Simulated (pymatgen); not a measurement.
# Which form of Bi₂O₃?

Bi₂O₃ is shown here in two structures: trigonal P3̄m1 with a = 3.854 Å and c = 5.927 Å, and tetragonal P4̄m2 with a = 3.913 Å and c = 5.843 Å; both cells were computed by DFT. Both are simulations from the crystal structure: Cu Kα₁ radiation (1.5406 Å), from 10° to 65°, kinematic theory, the atoms at rest. Lines under 0.5 % of the strongest are left out.

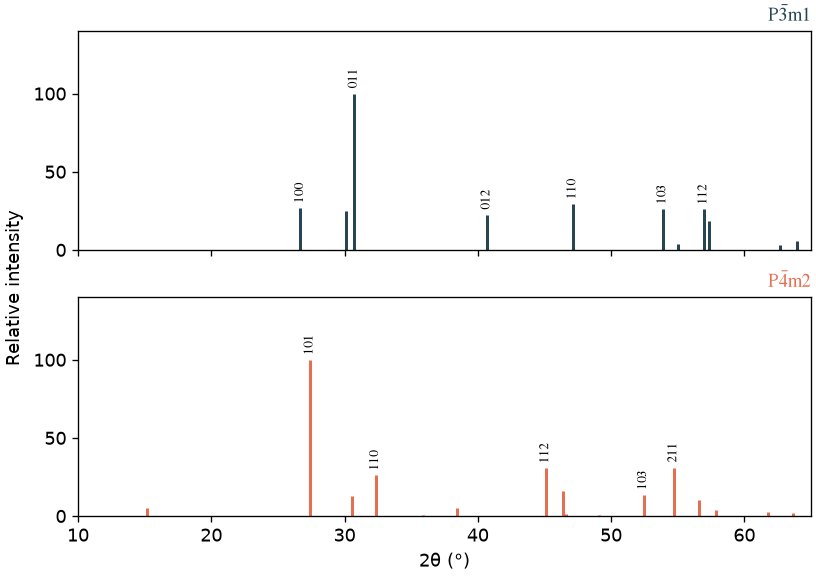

A line at 27.41° (100 %) points to P4̄m2: P3̄m1 has none within 0.6° of it. The P3̄m1 form takes 15.2 Å³ an atom, the P4̄m2 form 17.9 Å³. The simulation doesn't tell which of the two is stable.

What the underlying runs cost (pymatgen, X-ray powder pattern, Bi2O3): 2 runs, 2.7 to 4.5 s each, on 1 thread of Arm Neoverse N1, shared host.
